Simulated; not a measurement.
# A workflow on CO2 (carbon dioxide)

We compute a series of 42 runs (HF/STO-3G, UHF/STO-3G, HF/3-21G, UHF/3-21G, HF/6-31G*, UHF/6-31G*, B3LYP/6-31G*, UB3LYP/6-31G*, and more) of CO2. 

The results are computed with an electronic-structure code.

**Experimental background.**

NIST CCCBDB quotes, for the gas: vertical ionisation energy 13.78 eV; adiabatic ionisation energy 13.78 eV.

How close the calculation comes is told below.

## 1. The molecule

The species is CO2 (3 atoms), meant as a singlet with charge 0. SMILES: `O=C=O`. Geometry: relaxed at PBE0-D4/def2-TZVP. The run starts from this shape.

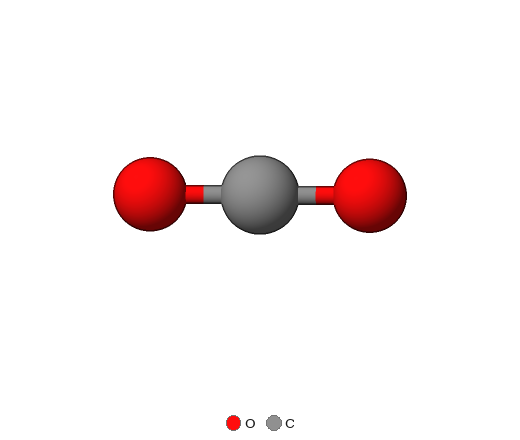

The structure, seen from a chosen angle (oxygen red, carbon grey).

## 2. A structure relaxation at HF/STO-3G (run 1)

File molecule.yaml:

```yaml
basis:
  gaussian:
    orbitals: STO-3G
crystal:
  periodic: [false, false, false]
  atoms:
    - {symbol: O, position_ang: [0.371620, -1.091900, 0.088230]}
    - {symbol: C, position_ang: [0.000120, 0.000050, 0.000070]}
    - {symbol: O, position_ang: [-0.371750, 1.091850, -0.088290]}
hamiltonian:
  xc: hf
relax:
  f_tol: 0.002
output: {orbitals: {seedname: orbitals}}
```

The run is started by

```sh
$ dft run molecule.yaml --threads 1 --pin off --max-ram 3480MiB --events-out events.jsonl --progress --plain --runs-dir runs
```

The program printed (excerpt; [...] marks lines left out):

```text
Warning: RAYON_NUM_THREADS=1 ignored (pool sized by the plan → 1); use --threads N
[...]
Functional definition: HF
  name "HF"
[...]
221 factors; integrals over basis functions are off by at most 3.8e-6 eV
[...]
mean field -5035.84144523 eV, -185.0637596963 hartree, gradient 2.6e-5 eV, S^2 0.000000; 0 other end points of the search recorded, 0 dependent functions left out
[...]
reference -5035.84144523 eV, -185.0637596963 hartree; 11, 11 occupied and 4, 4 virtual orbitals, 221 factors
relax step   1: F+E_penalty+E_count = -5035.84144523 eV  Δ(F+E_penalty+E_count) = +0.000e0 eV  max|allowed force component| = 3.951e0 eV/Å  Δτ_max = 0.0000 Å  (28 SCF iters, accepted)
[...]
relax step   3: F+E_penalty+E_count = -5035.96744169 eV  Δ(F+E_penalty+E_count) = -1.827e-3 eV  max|allowed force component| = 2.570e-2 eV/Å  Δτ_max = 0.0037 Å  (25 SCF iters, accepted)
[...]
relax step   4: F+E_penalty+E_count = -5035.96744784 eV  Δ(F+E_penalty+E_count) = -6.143e-6 eV  max|allowed force component| = 2.525e-4 eV/Å  Δτ_max = 0.0002 Å  (25 SCF iters, accepted)
221 factors; integrals over basis functions are off by at most 3.4e-6 eV
mean field -5035.96744784 eV, -185.0683902067 hartree, gradient 2.3e-5 eV, S^2 0.000000; 1 other end points of the search recorded, 0 dependent functions left out
[...]
reference -5035.96744784 eV, -185.0683902067 hartree; 11, 11 occupied and 4, 4 virtual orbitals, 221 factors
Total energy: -5035.96744784 eV, -185.0683902067 hartree
Atom 0 at     0.381690    -1.121280     0.090640 Å, force    -0.000066     0.000252    -0.000010 eV/Å
Atom 1 at    -0.000001     0.000001     0.000005 Å, force    -0.000034    -0.000015    -0.000019 eV/Å
Atom 2 at    -0.381699     1.121279    -0.090634 Å, force     0.000101    -0.000238     0.000029 eV/Å
Dipole moment:     0.000002     0.000001     0.000001 e Å
```

Run time: 0.46 s. Hardware: 1 thread of Arm Neoverse V2, shared host.

The path in brief:

```
step  energy from the first frame kept (eV)  largest force (eV/Å)
   1                                 0.0000                4.1860
   2                                -0.1242                0.4674
   3                                -0.1260                0.0269
   4                                -0.1260                0.0003
```

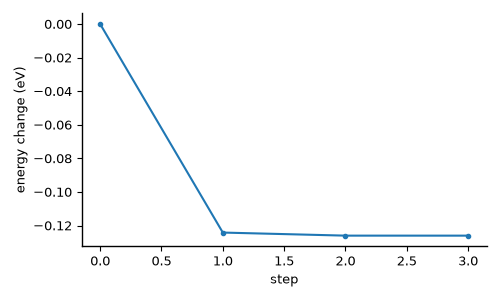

Energy along the run.

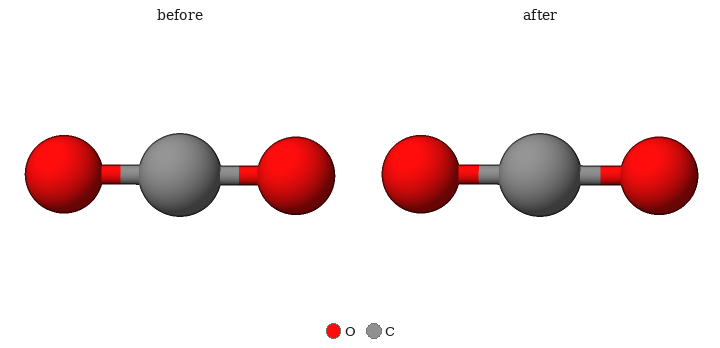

Before and after, at one scale.

After the run. Bond lengths: O1–C2 1.188 Å, C2–O3 1.188 Å. Angles: O1–C2–O3 180.0°.

## 3. The harmonic vibrations at HF/STO-3G (run 2)

File job.yaml:

```yaml
crystal:
  periodic: [false, false, false]
  atoms:
    - {symbol: O, position_ang: [0.381690, -1.121280, 0.090640]}
    - {symbol: C, position_ang: [-0.000001, 0.000001, 0.000005]}
    - {symbol: O, position_ang: [-0.381699, 1.121279, -0.090634]}
basis:
  gaussian:
    orbitals: STO-3G
hamiltonian:
  xc: hf
phonons:
  temperatures: {t_min: 298.15, t_max: 298.15, t_step: 1}
```

The run is started by

```sh
$ dft run job.yaml --threads 1 --pin off --max-ram 3480MiB --events-out events.jsonl --progress --plain --runs-dir runs
```

The program printed:

```text
Warning: RAYON_NUM_THREADS=1 ignored (pool sized by the plan → 1); use --threads N
[... 107 lines left out ...]
Total energy: -5035.96744782 eV, -185.0683902060 hartree
[... 3 lines left out ...]
Dipole moment:     0.000002     0.000001     0.000001 e Å
Vibrations: 565.88 565.88 1435.26 2535.26 cm⁻¹, zero-point energy 0.316301 eV
```

It took 1.1 s on 1 thread of Arm Neoverse V2, shared host.

Run 3 isn't shown in full; the table further down has it.

## 4. The doublet cation: a geometry optimisation at UHF/STO-3G (run 4)

Changes to job.yaml since step 3:

```diff
@@ -9,5 +9,8 @@
     orbitals: STO-3G
+total_charge: 1
+magnetization:
+  spin_polarized: true
+  initial_magnetization: 1
 hamiltonian:
   xc: hf
-phonons:
-  temperatures: {t_min: 298.15, t_max: 298.15, t_step: 1}
+relax: {}
```

The run is started by

```sh
$ dft run job.yaml --threads 1 --pin off --max-ram 3480MiB --events-out events.jsonl --progress --plain --runs-dir runs
```

The program printed:

```text
Warning: RAYON_NUM_THREADS=1 ignored (pool sized by the plan → 1); use --threads N
The last accepted step is kept in runs//last_step.txt (removed where the run ends without a failure and the disk answers)
[... 42 lines left out ...]
Total energy: -5027.51253355 eV, -184.7576778376 hartree
[... 3 lines left out ...]
Dipole moment:     0.000001     0.000000     0.000001 e Å
```

It took 0.74 s on 1 thread of Arm Neoverse V2, shared host.

Steps, from the record of the run:

```
step  energy from the first frame kept (eV)  largest force (eV/Å)
   1                                 0.0000                6.0238
   2                                -0.3471                0.6849
   3                                -0.3530                0.1050
   4                                -0.3532                0.0004
```

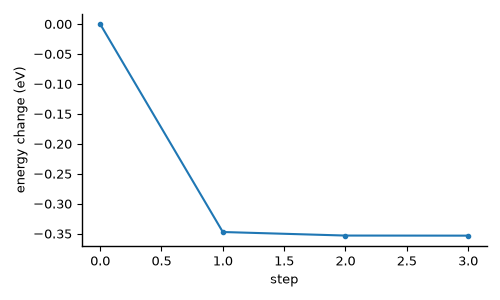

Energy along the run.

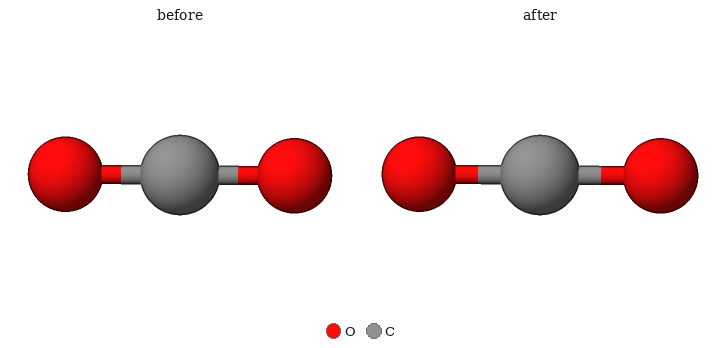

Before and after, at one scale.

After the run. Bond lengths: O1–C2 1.252 Å, C2–O3 1.252 Å. Angles: O1–C2–O3 180.0°.

Runs 5 to 41 aren't shown in full; the table further down has their settings and results.

## 5. The doublet cation: a geometry optimisation at UBLYP/cc-pVTZ (run 42)

File molecule.yaml:

```yaml
crystal:
  periodic: [false, false, false]
  atoms:
    - {symbol: O, position_ang: [0.377079, -1.107733, 0.089545]}
    - {symbol: C, position_ang: [-0.000003, 0.000000, 0.000004]}
    - {symbol: O, position_ang: [-0.377087, 1.107732, -0.089539]}
basis:
  gaussian:
    orbitals: cc-pVTZ
total_charge: 1
magnetization:
  spin_polarized: true
  initial_magnetization: 1
hamiltonian:
  xc: {name: BLYP}
relax: {}
```

The run is started by

```sh
$ dft run molecule.yaml --threads 1 --pin off --max-ram 3480MiB --events-out events.jsonl --progress --plain --runs-dir runs
```

The program printed (excerpt; [...] marks lines left out):

```text
Warning: RAYON_NUM_THREADS=1 ignored (pool sized by the plan → 1); use --threads N
[...]
Functional definition: BLYP
  name "BLYP"
[...]
498 factors; their error is unknown
[...]
mean field -5119.82663418 eV, -188.1501584628 hartree, gradient 3.1e-5 eV, S^2 0.761488; 1 other end points of the search recorded, 0 dependent functions left out
[...]
reference -5119.82681847 eV, -188.1501652356 hartree; 11, 10 occupied and 79, 80 virtual orbitals, 498 factors
relax step   1: F+E_penalty+E_count = -5119.82663418 eV  Δ(F+E_penalty+E_count) = +0.000e0 eV  max|allowed force component| = 1.055e0 eV/Å  Δτ_max = 0.0000 Å  (46 SCF iters, accepted)
[...]
relax step   2: F+E_penalty+E_count = -5119.83915377 eV  Δ(F+E_penalty+E_count) = -1.252e-2 eV  max|allowed force component| = 1.653e-1 eV/Å  Δτ_max = 0.0098 Å  (29 SCF iters, accepted)
[...]
relax step   3: F+E_penalty+E_count = -5119.83948428 eV  Δ(F+E_penalty+E_count) = -3.305e-4 eV  max|allowed force component| = 4.653e-3 eV/Å  Δτ_max = 0.0018 Å  (31 SCF iters, accepted)
498 factors; their error is unknown
[...]
mean field -5119.83948428 eV, -188.1506306955 hartree, gradient 2.5e-5 eV, S^2 0.762213; 2 other end points of the search recorded, 0 dependent functions left out
[...]
reference -5119.83966921 eV, -188.1506374915 hartree; 11, 10 occupied and 79, 80 virtual orbitals, 498 factors
Total energy: -5119.83966921 eV, -188.1506374915 hartree
Atom 0 at     0.380809    -1.118690     0.090431 Å, force     0.001584    -0.004653     0.000376 eV/Å
Atom 1 at    -0.000003    -0.000000     0.000004 Å, force    -0.000000     0.000000     0.000000 eV/Å
Atom 2 at    -0.380817     1.118689    -0.090425 Å, force    -0.001584     0.004653    -0.000376 eV/Å
Dipole moment:     0.000000    -0.000000     0.000000 e Å
```

Run time: 6 s. Hardware: 1 thread of Arm Neoverse V2, shared host; peak memory 0.12 GiB.

Step by step:

| step | energy from the first frame kept (eV) | largest force (eV/Å) |
| --- | --- | --- |
| 1 | 0.0000 | 1.1173 |
| 2 | -0.0125 | 0.1751 |
| 3 | -0.0129 | 0.0049 |

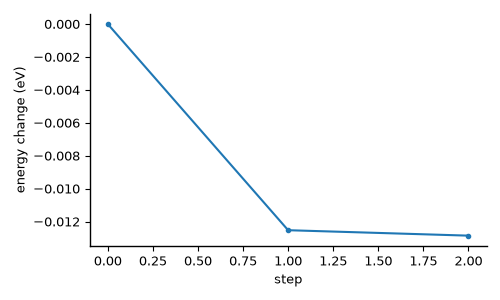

Energy along the run.

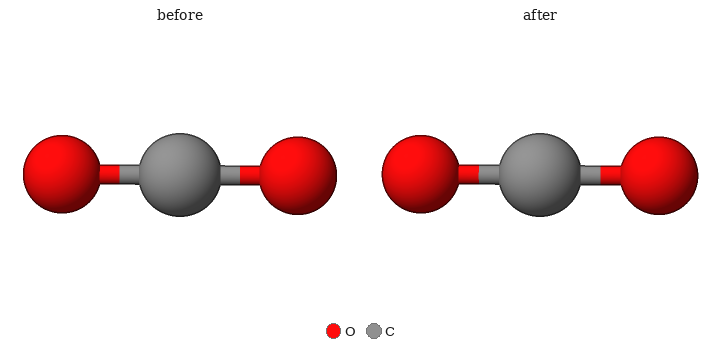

Before and after, at one scale.

After the run. Bond lengths: O1–C2 1.185 Å, C2–O3 1.185 Å. Angles: O1–C2–O3 180.0°.

## 6. Overview of the runs

```csv
run,level,task,walk f tol,partner,energy (Eh),dipole moment (D),wall time
1,HF/STO-3G,optimise,0.002,base,-185.068390,0.00,0.46 s
2,HF/STO-3G,frequencies,–,base,-185.068390,0.00,1.1 s
3,UHF/STO-3G,energy,–,cation,-184.744698,–,0.1 s
4,UHF/STO-3G,optimise,–,cation,-184.757678,–,0.74 s
5,HF/3-21G,optimise,0.002,base,-186.561255,0.00,0.4 s
6,HF/3-21G,frequencies,–,base,-186.561255,0.00,0.9 s
7,UHF/3-21G,energy,–,cation,-186.115028,–,0.22 s
8,UHF/3-21G,optimise,–,cation,-186.117620,–,1.1 s
9,HF/6-31G* (Cartesian functions),optimise,0.002,base,-187.634175,0.00,1.2 s
10,HF/6-31G* (Cartesian functions),frequencies,–,base,-187.634175,0.00,2.1 s
11,UHF/6-31G* (Cartesian functions),energy,–,cation,-187.174640,–,0.2 s
12,UHF/6-31G* (Cartesian functions),optimise,–,cation,-187.176592,–,1 s
13,B3LYP/6-31G* (Cartesian functions),optimise,0.002,base,-188.580939,0.00,2.1 s
14,B3LYP/6-31G* (Cartesian functions),frequencies,–,base,-188.580939,0.00,5.1 s
15,UB3LYP/6-31G* (Cartesian functions),energy,–,cation,-188.079499,–,5.7 s
16,UB3LYP/6-31G* (Cartesian functions),optimise,–,cation,-188.080037,–,22 s
17,PBE/def2-SVP,optimise,0.002,base,-188.256507,0.00,2 s
18,PBE/def2-SVP,frequencies,–,base,-188.256507,0.00,3.9 s
19,UPBE/def2-SVP,energy,–,cation,-187.757530,–,0.78 s
20,UPBE/def2-SVP,optimise,–,cation,-187.757955,–,2.9 s
21,MP2/6-31G* (Cartesian functions),optimise,0.002,base,-188.107745,0.00,1.5 s
22,MP2/6-31G* (Cartesian functions),frequencies,–,base,-188.107745,0.00,3.6 s
23,UMP2/6-31G* (Cartesian functions),energy,–,cation,-187.580951,–,0.26 s
24,UMP2/6-31G* (Cartesian functions),optimise,–,cation,-187.581067,–,1.4 s
25,B3LYP-D4/def2-TZVP,optimise,0.002,base,-188.671528,0.00,4.2 s
26,B3LYP-D4/def2-TZVP,frequencies,–,base,-188.671528,0.00,9.3 s
27,UB3LYP-D4/def2-TZVP,energy,–,cation,-188.163929,–,9.9 s
28,UB3LYP-D4/def2-TZVP,optimise,–,cation,-188.164430,–,29 s
29,CCSD(T)/cc-pVDZ,optimise,0.002,base,-188.148256,0.00,13 s
30,CCSD(T)/cc-pVDZ,frequencies,–,base,-188.148256,0.00,33 s
31,UCCSD(T)/cc-pVDZ,energy,–,cation,-187.661041,–,1.7 s
32,UCCSD(T)/cc-pVDZ,optimise,–,cation,-187.661630,–,33 s
33,wB97X-V/def2-TZVP,optimise,0.002,base,-188.604473,0.00,11 s
34,wB97X-V/def2-TZVP,frequencies,–,base,-188.604473,0.00,25 s
35,HF/cc-pVTZ,optimise,0.002,base,-187.709907,0.00,2.5 s
36,HF/cc-pVTZ,frequencies,–,base,-187.709907,0.00,4.8 s
37,UHF/cc-pVTZ,energy,–,cation,-187.250357,–,0.5 s
38,UHF/cc-pVTZ,optimise,–,cation,-187.252223,–,2.4 s
39,BLYP/cc-pVTZ,optimise,0.002,base,-188.645126,0.00,3.9 s
40,BLYP/cc-pVTZ,frequencies,–,base,-188.645126,0.00,7.8 s
41,UBLYP/cc-pVTZ,energy,–,cation,-188.150165,–,1.7 s
42,UBLYP/cc-pVTZ,optimise,–,cation,-188.150637,–,6 s
```

## 7. Outcome

| quantity | value |
| --- | --- |
| doublet cation, run 42: total energy at the end | -188.15064 Eh |
| doublet cation, run 42: ⟨S²⟩ | 0.762 |
| vertical ionisation energy (to the doublet cation), HF/STO-3G | 8.808 eV |
| vertical ionisation energy (to the doublet cation), HF/6-31G* | 12.505 eV |
| vertical ionisation energy (to the doublet cation), B3LYP/6-31G* | 13.645 eV |
| vertical ionisation energy (to the doublet cation), PBE/def2-SVP | 13.578 eV |
| vertical ionisation energy (to the doublet cation), CCSD(T)/cc-pVDZ | 13.258 eV |
| adiabatic ionisation energy (to the doublet cation, no zero-point term), PBE/def2-SVP | 13.566 eV |
| adiabatic ionisation energy (to the doublet cation, no zero-point term), HF/cc-pVTZ | 12.454 eV |
| adiabatic ionisation energy (to the doublet cation, no zero-point term), BLYP/cc-pVTZ | 13.456 eV |

What this shows: At HF/STO-3G: removing an electron at fixed nuclei costs 8.81 eV (850 kJ/mol). Its partner is spin-contaminated (⟨S²⟩ = 1.01 against 0.75), so the difference is in doubt. In a minimal basis such a difference can be off by several eV, whatever the method. At HF/6-31G*: the vertical ionisation energy comes to 12.50 eV (1207 kJ/mol). The measured vertical value is 13.78 eV (NIST CCCBDB): this level is 1.28 eV (9 %) too low. Its partner is spin-contaminated (⟨S²⟩ = 0.93 against 0.75), so the difference is in doubt. Totals of different functionals can't be ranked against each other. In runs 1, 2, 3, 4 the basis is minimal, so the values are rough. Spin contamination of the reference: run 4 ⟨S²⟩ = 1.12, run 3 ⟨S²⟩ = 1.01, run 32 ⟨S²⟩ = 0.99, run 8 ⟨S²⟩ = 0.99, run 23 ⟨S²⟩ = 0.98, run 24 ⟨S²⟩ = 0.97 (the largest). All runs together took 4.3 min, the longest 33 s.
